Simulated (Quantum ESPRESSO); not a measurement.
# Tuning a hybrid functional on ZnO (zincite)

How does the gap of ZnO (zincite) depend on the share of exact exchange in a hybrid functional?

Method: DFT PBE, scalar-relativistic, plane waves, PseudoDojo norm-conserving pseudopotentials, table sr-pbe-0.4.1-standard, in the first sound run; inputs show where later runs differ, in Quantum ESPRESSO 7.5.

## Step 1: Set-up

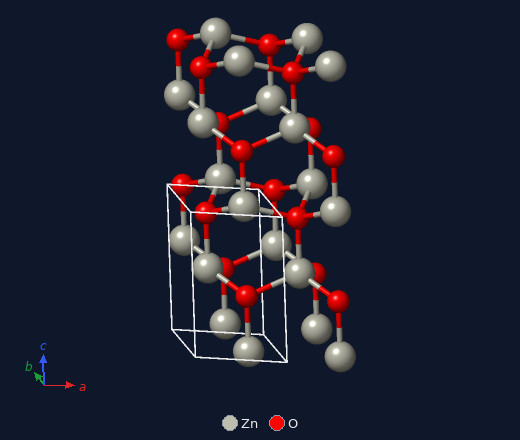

Start, viewed slightly off an axis; zinc light grey, oxygen red. 2×2×2 cells are drawn. Some periodic images of atoms are drawn too.

## Step 2: Ground state

The semilocal ground state, on a finer mesh, as the point of departure.

Contents of scf.in:

```
&control
   calculation = 'scf'
   prefix = 'x'
   outdir = './tmp'
   pseudo_dir = './pseudo'
   tprnfor = .true.
   tstress = .true.
/
&system
   ibrav = 0
   nat = 4
   ntyp = 2
   ecutwfc = 84.0
   occupations = 'fixed'
   nbnd = 28
/
&electrons
   conv_thr = 1.0d-12
   mixing_beta = 0.7
   electron_maxstep = 100
/
ATOMIC_SPECIES
 Zn     65.3800  Zn.upf
 O      15.9990  O.upf
CELL_PARAMETERS angstrom
     3.249308000    0.000000000    0.000000000
    -1.624654000    2.813983000    0.000000000
     0.000000000    0.000000000    5.205709000
ATOMIC_POSITIONS crystal
 Zn     0.333333000   0.666667000   0.500000000
 Zn     0.666667000   0.333333000   0.000000000
 O      0.666667000   0.333333000   0.379010000
 O      0.333333000   0.666667000   0.879010000
K_POINTS automatic
 9 9 6 0 0 0
```

Command:

```
OMP_NUM_THREADS=1 mpirun -n 8 pw.x -nk 8 -in scf.in > scf.out
```

Output:

```text
Program PWSCF v.7.5

     This program is part of the open-source Quantum ESPRESSO suite
     for quantum simulation of materials; please cite
         "P. Giannozzi et al., J. Phys.:Condens. Matter 21 395502 (2009);
         "P. Giannozzi et al., J. Phys.:Condens. Matter 29 465901 (2017);
         "P. Giannozzi et al., J. Chem. Phys. 152 154105 (2020);
     in publications or presentations arising from this work. More details at

     Message from routine setup:
     using ibrav=0 with symmetry is DISCOURAGED, use correct ibrav instead

     G-vector sticks info
     --------------------
     sticks:   dense  smooth     PW     G-vecs:    dense   smooth      PW
     Sum         859     859    253                33327    33327    5323

     Using Slab Decomposition

     bravais-lattice index     =            0
     lattice parameter (alat)  =       6.1403  a.u.
     unit-cell volume          =     321.2098 (a.u.)^3
     number of atoms/cell      =            4
     number of atomic types    =            2
     number of electrons       =        52.00
     number of Kohn-Sham states=           28
     kinetic-energy cutoff     =      84.0000  Ry
     charge density cutoff     =     336.0000  Ry
     scf convergence threshold =      1.0E-12
     mixing beta               =       0.7000
     number of iterations used =            8  plain     mixing
     Exchange-correlation= PBE
                           (   1   4   3   4   0   0   0)

     celldm(1)=   6.140302  celldm(2)=   0.000000  celldm(3)=   0.000000
     celldm(4)=   0.000000  celldm(5)=   0.000000  celldm(6)=   0.000000

     crystal axes: (cart. coord. in units of alat)
               a(1) = (   1.000000   0.000000   0.000000 )
               a(2) = (  -0.500000   0.866025   0.000000 )
               a(3) = (   0.000000   0.000000   1.602098 )

     reciprocal axes: (cart. coord. in units 2 pi/alat)
               b(1) = (  1.000000  0.577350 -0.000000 )
               b(2) = (  0.000000  1.154701  0.000000 )
               b(3) = (  0.000000 -0.000000  0.624182 )

     PseudoPot. # 1 for Zn read from file:
     ./pseudo/Zn.upf
     Pseudo is Norm-conserving + core correction, Zval = 20.0
     Using radial grid of 1326 points,  6 beta functions with:
                l(1) =   0
                l(2) =   0
                l(3) =   1
                l(4) =   1
                l(5) =   2
                l(6) =   2

     PseudoPot. # 2 for O  read from file:
     ./pseudo/O.upf
     Pseudo is Norm-conserving + core correction, Zval =  6.0
     Using radial grid of  936 points,  5 beta functions with:
                l(1) =   0
                l(2) =   0
                l(3) =   1
                l(4) =   1
                l(5) =   2

     atomic species   valence    mass     pseudopotential
     Zn               20.00    65.38000     Zn( 1.00)
     O                 6.00    15.99900     O ( 1.00)

     12 Sym. Ops. (no inversion) found ( 6 have fractional translation)

   Cartesian axes

     site n.     atom                  positions (alat units)
         1        Zn     tau(   1) = (  -0.0000005   0.5773505   0.8010489  )
         2        Zn     tau(   2) = (   0.5000005   0.2886748   0.0000000  )
         3        O      tau(   3) = (   0.5000005   0.2886748   0.6072111  )
         4        O      tau(   4) = (  -0.0000005   0.5773505   1.4082599  )

     number of k points=    48
                       cart. coord. in units 2pi/alat
        k(    1) = (   0.0000000   0.0000000   0.0000000), wk =   0.0041152
        k(    2) = (   0.0000000   0.0000000   0.1040303), wk =   0.0082305
        k(    3) = (   0.0000000   0.0000000   0.2080605), wk =   0.0082305
        k(    4) = (   0.0000000   0.0000000  -0.3120908), wk =   0.0041152
        k(    5) = (   0.0000000   0.1283001   0.0000000), wk =   0.0246914
        k(    6) = (   0.0000000   0.1283001   0.1040303), wk =   0.0493827
        k(    7) = (   0.0000000   0.1283001   0.2080605), wk =   0.0493827
        k(    8) = (   0.0000000   0.1283001  -0.3120908), wk =   0.0246914
        k(    9) = (   0.0000000   0.2566001   0.0000000), wk =   0.0246914
        k(   10) = (   0.0000000   0.2566001   0.1040303), wk =   0.0493827
        k(   11) = (   0.0000000   0.2566001   0.2080605), wk =   0.0493827
        k(   12) = (   0.0000000   0.2566001  -0.3120908), wk =   0.0246914
        k(   13) = (   0.0000000   0.3849002   0.0000000), wk =   0.0246914
        k(   14) = (   0.0000000   0.3849002   0.1040303), wk =   0.0493827
        k(   15) = (   0.0000000   0.3849002   0.2080605), wk =   0.0493827
        k(   16) = (   0.0000000   0.3849002  -0.3120908), wk =   0.0246914
[...]
k(   41) = (   0.2222222   0.5132003   0.0000000), wk =   0.0493827
        k(   42) = (   0.2222222   0.5132003   0.1040303), wk =   0.0987654
        k(   43) = (   0.2222222   0.5132003   0.2080605), wk =   0.0987654
        k(   44) = (   0.2222222   0.5132003  -0.3120908), wk =   0.0493827
        k(   45) = (   0.3333333   0.5773503   0.0000000), wk =   0.0082305
        k(   46) = (   0.3333333   0.5773503   0.1040303), wk =   0.0164609
        k(   47) = (   0.3333333   0.5773503   0.2080605), wk =   0.0164609
        k(   48) = (   0.3333333   0.5773503  -0.3120908), wk =   0.0082305

     Dense  grid:    33327 G-vectors     FFT dimensions: (  36,  36,  60)

     Initial potential from superposition of free atoms

     starting charge      51.9997, renormalised to      52.0000
     Starting wfcs are   28 randomized atomic wfcs

     per-process dynamical memory:    35.9 Mb

     Self-consistent Calculation

     iteration #  1     ecut=    84.00 Ry     beta= 0.70
     Davidson diagonalization with overlap
     ethr =  1.00E-02,  avg # of iterations =  3.1

     total energy              =    -901.96800942 Ry
     estimated scf accuracy    <       0.89498711 Ry

     iteration #  2     ecut=    84.00 Ry     beta= 0.70
     Davidson diagonalization with overlap
     ethr =  1.72E-03,  avg # of iterations =  3.4

     total energy              =    -902.17145853 Ry
     estimated scf accuracy    <       1.34594203 Ry

     iteration #  3     ecut=    84.00 Ry     beta= 0.70
     Davidson diagonalization with overlap
     ethr =  1.72E-03,  avg # of iterations =  2.0

     total energy              =    -902.41429960 Ry
     estimated scf accuracy    <       0.00496385 Ry

     iteration #  4     ecut=    84.00 Ry     beta= 0.70
     Davidson diagonalization with overlap
     ethr =  9.55E-06,  avg # of iterations =  4.7

     total energy              =    -902.41731069 Ry
[...]
-8.1242  -7.7577   3.8203   3.8634   4.0116   4.0116   4.1079   4.1079
     5.1894   5.1894   5.2968   5.2968   6.6465   8.2764   9.0869   9.0869
     9.4886   9.4886  12.1926  14.1064

          k = 0.0000 0.0000-0.3121 (  4144 PWs)   bands (ev):

  -113.7599-113.7598 -67.9490 -67.9489 -67.9467 -67.9467 -67.9466 -67.9466
    -7.9435  -7.9434   3.7842   3.7842   4.0533   4.0533   4.0533   4.0533
     5.2486   5.2486   5.2486   5.2486   7.4602   7.4602   9.2890   9.2891
     9.2891   9.2891  13.2106  13.2106

          k = 0.0000 0.1283 0.0000 (  4133 PWs)   bands (ev):

  -113.7600-113.7598 -67.9504 -67.9474 -67.9472 -67.9470 -67.9466 -67.9464
    -8.2329  -7.5377   3.9104   4.0200   4.0623   4.1562   4.2319   4.2354
     5.0928   5.1169   5.3381   5.3888   5.5973   8.4448   8.7201   9.0040
     9.5342   9.5995  11.3987  15.4751

          k = 0.0000 0.1283 0.1040 (  4155 PWs)   bands (ev):

  -113.7599-113.7598 -67.9502 -67.9476 -67.9471 -67.9470 -67.9466 -67.9464
    -8.1882  -7.5862   3.8808   4.0042   4.0280   4.0643   4.1973   4.2106
     5.1174   5.1363   5.3284   5.3522   5.9629   8.4954   8.7503   8.7807
     9.4620   9.5423  11.7680  15.2004

          k = 0.0000 0.1283 0.2081 (  4174 PWs)   bands (ev):

  -113.7599-113.7598 -67.9497 -67.9482 -67.9470 -67.9469 -67.9467 -67.9466
    -8.0649  -7.7173   3.7960   3.8167   4.0540   4.0582   4.1444   4.1585
     5.1781   5.1861   5.2977   5.3096   6.6783   8.1422   8.7136   8.9450
     9.2509   9.3847  12.6015  14.5012

          k = 0.0000 0.1283-0.3121 (  4178 PWs)   bands (ev):

  -113.7599-113.7598 -67.9490 -67.9489 -67.9469 -67.9468 -67.9467 -67.9467
    -7.8931  -7.8930   3.7470   3.7470   4.0913   4.0913   4.0999   4.0999
     5.2465   5.2465   5.2493   5.2494   7.4472   7.4472   8.9711   8.9712
     9.1665   9.1666  13.5773  13.5774

          k = 0.0000 0.2566 0.0000 (  4153 PWs)   bands (ev):

  -113.7599-113.7598 -67.9501 -67.9478 -67.9476 -67.9472 -67.9472 -67.9465
[...]
9.2817   9.3708  12.6727  16.5278

          k = 0.0000 0.2566 0.1040 (  4163 PWs)   bands (ev):

  -113.7599-113.7598 -67.9500 -67.9479 -67.9477 -67.9472 -67.9472 -67.9466
[...]
9.2282   9.3025  12.8750  16.1334

          k = 0.0000 0.2566 0.2081 (  4160 PWs)   bands (ev):

  -113.7599-113.7598 -67.9496 -67.9484 -67.9475 -67.9472 -67.9470 -67.9467
[...]
8.9585   9.1143  13.4670  15.2922

          k = 0.0000 0.2566-0.3121 (  4156 PWs)   bands (ev):

  -113.7599-113.7598 -67.9491 -67.9490 -67.9473 -67.9473 -67.9469 -67.9468
[...]
8.8530   8.8530  14.3349  14.3350

          k = 0.0000 0.3849 0.0000 (  4186 PWs)   bands (ev):

  -113.7599-113.7597 -67.9497 -67.9484 -67.9480 -67.9478 -67.9474 -67.9467
[...]
8.8787   9.0916  14.0151  17.2854

          k = 0.0000 0.3849 0.1040 (  4178 PWs)   bands (ev):

  -113.7599-113.7598 -67.9497 -67.9484 -67.9483 -67.9476 -67.9474 -67.9467
[...]
8.9010   9.0117  14.0857  16.7318

          k = 0.0000 0.3849 0.2081 (  4170 PWs)   bands (ev):

  -113.7598-113.7598 -67.9496 -67.9489 -67.9480 -67.9476 -67.9472 -67.9469
[...]
8.7789   8.7916  14.3943  15.8811

          k = 0.0000 0.3849-0.3121 (  4168 PWs)   bands (ev):

  -113.7598-113.7598 -67.9493 -67.9493 -67.9477 -67.9477 -67.9471 -67.9470
[...]
8.4839   8.4840  15.0324  15.0325

          k = 0.0000 0.5132 0.0000 (  4172 PWs)   bands (ev):

[...]
k = 0.0000 0.5132 0.1040 (  4170 PWs)   bands (ev):

[...]
k = 0.0000 0.5132 0.2081 (  4177 PWs)   bands (ev):

[...]
k = 0.0000 0.5132-0.3121 (  4178 PWs)   bands (ev):

[...]
k = 0.1111 0.1925 0.0000 (  4171 PWs)   bands (ev):

[...]
k = 0.1111 0.1925-0.3121 (  4168 PWs)   bands (ev):

[...]
k = 0.1111 0.3208-0.3121 (  4168 PWs)   bands (ev):

[...]
k = 0.1111 0.4491-0.3121 (  4178 PWs)   bands (ev):

[...]
k = 0.1111 0.5774-0.3121 (  4178 PWs)   bands (ev):

[...]
k = 0.2222 0.3849 0.1040 (  4183 PWs)   bands (ev):

[...]
k = 0.2222 0.3849 0.2081 (  4181 PWs)   bands (ev):

[...]
k = 0.2222 0.3849-0.3121 (  4174 PWs)   bands (ev):

[...]
k = 0.2222 0.5132 0.0000 (  4198 PWs)   bands (ev):

  -113.7598-113.7597 -67.9491 -67.9486 -67.9484 -67.9483 -67.9479 -67.9473
[...]
8.1640   8.3501  16.2458  17.4192

          k = 0.2222 0.5132 0.1040 (  4196 PWs)   bands (ev):

  -113.7598-113.7597 -67.9493 -67.9488 -67.9484 -67.9480 -67.9478 -67.9473
[...]
8.1263   8.3963  16.2276  17.2935

          k = 0.2222 0.5132 0.2081 (  4179 PWs)   bands (ev):

  -113.7598-113.7597 -67.9495 -67.9492 -67.9481 -67.9479 -67.9476 -67.9474
[...]
8.0738   8.5444  16.2815  16.9819

          k = 0.2222 0.5132-0.3121 (  4200 PWs)   bands (ev):

  -113.7598-113.7597 -67.9495 -67.9494 -67.9479 -67.9479 -67.9475 -67.9474
[...]
8.4537   8.4538  16.5622  16.5622

          k = 0.3333 0.5774 0.0000 (  4221 PWs)   bands (ev):

  -113.7598-113.7597 -67.9488 -67.9487 -67.9485 -67.9482 -67.9482 -67.9476
    -7.4501  -7.4500   3.9403   4.3305   4.3305   4.7253   4.9591   4.9591
     5.0559   5.1882   5.2429   5.2429   5.9265   6.1643   6.1644   7.7823
     7.7824   7.9939  17.4258  17.4259

          k = 0.3333 0.5774 0.1040 (  4179 PWs)   bands (ev):

  -113.7598-113.7597 -67.9490 -67.9490 -67.9484 -67.9480 -67.9479 -67.9476
    -7.4473  -7.4472   3.9691   4.2367   4.2367   4.6098   4.8450   4.8450
     5.0738   5.1810   5.3968   5.3968   6.1051   6.1161   6.1161   7.8594
     7.9630   7.9631  17.4692  17.4693

          k = 0.3333 0.5774 0.2081 (  4191 PWs)   bands (ev):

  -113.7598-113.7597 -67.9493 -67.9493 -67.9482 -67.9478 -67.9476 -67.9476
    -7.4417  -7.4416   4.0533   4.0533   4.0559   4.3961   4.7592   4.7592
     5.1025   5.1611   5.5756   5.5756   6.0272   6.0273   6.5193   7.5009
     8.3066   8.3067  17.6153  17.6154

          k = 0.3333 0.5774-0.3121 (  4194 PWs)   bands (ev):

  -113.7598-113.7597 -67.9494 -67.9494 -67.9480 -67.9480 -67.9475 -67.9475
    -7.4389  -7.4388   3.9676   3.9676   4.2005   4.2005   4.7363   4.7363
     5.1330   5.1330   5.6517   5.6517   5.9793   5.9793   7.0191   7.0192
     8.4734   8.4735  17.7802  17.7803

     highest occupied, lowest unoccupied level (ev):     9.6852   10.5568

!    total energy              =    -902.41764669 Ry
     estimated scf accuracy    <          6.0E-13 Ry

     The total energy is the sum of the following terms:
     one-electron contribution =    -614.61808716 Ry
     hartree contribution      =     326.44456401 Ry
     xc contribution           =    -106.81797220 Ry
     ewald contribution        =    -507.42615134 Ry

     convergence has been achieved in  13 iterations

     Forces acting on atoms (cartesian axes, Ry/au):

     atom    1 type  1   force =     0.00000000    0.00000000   -0.00284791
     atom    2 type  1   force =     0.00000000    0.00000000   -0.00284791
     atom    3 type  2   force =     0.00000000    0.00000000    0.00284791
     atom    4 type  2   force =    -0.00000000   -0.00000000    0.00284791

     Total force =     0.005696     Total SCF correction =     0.000000

     Computing stress (Cartesian axis) and pressure

          total   stress  (Ry/bohr**3)                   (kbar)     P=       49.50
   0.00031080   0.00000000  -0.00000000           45.72        0.00       -0.00
   0.00000000   0.00031080  -0.00000000            0.00       45.72       -0.00
   0.00000000   0.00000000   0.00038779            0.00        0.00       57.05

     Writing all to output data dir ./tmp/x.save/ :
     XML data file, charge density, pseudopotentials, collected wavefunctions

   JOB DONE.
```

Elapsed: 13 s, on 8 MPI ranks of Intel Xeon at 2.60GHz (Ice Lake), shared host; peak memory 0.09 GiB.

Numbers from this step:

* free energy: -12278.0176 eV
* energy per atom: -3069.5044 eV
* volume per atom: 11.90 Å³
* pressure: 4.950 GPa
* gap on the ground-state mesh: 0.8716 eV

Force by atom:

```csv
atom,x (eV/Å),y (eV/Å),z (eV/Å),size
Zn1,0.0000,0.0000,-0.0732,0.0732
Zn2,0.0000,0.0000,-0.0732,0.0732
O3,0.0000,0.0000,0.0732,0.0732
O4,0.0000,0.0000,0.0732,0.0732
```

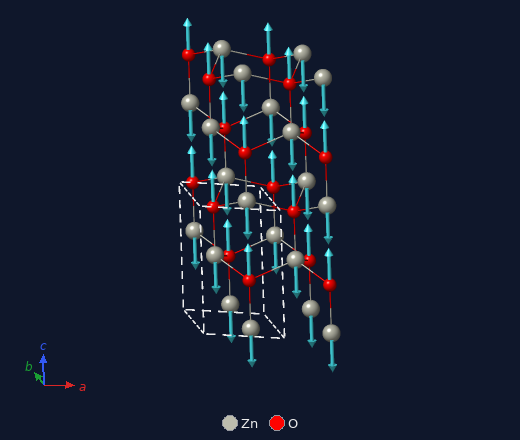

Force as arrows, the longest 0.0732 eV/Å. 2×2×2 cells are drawn. Some periodic images of atoms are drawn too.

(Part 1 of 3 ends here.)

[Launcher and loader lines and one remark on files are left out of these logs.]

[Logs are printed without paths, hosts, clocks, repeated set-up lines and the standing remarks that a program may print on its own settings, such as how far it seeks lower states.]

[Hosts, paths, dates, database ids (printed as entryN), source tags and the programs' standing remarks are cut or masked in the printed files.]
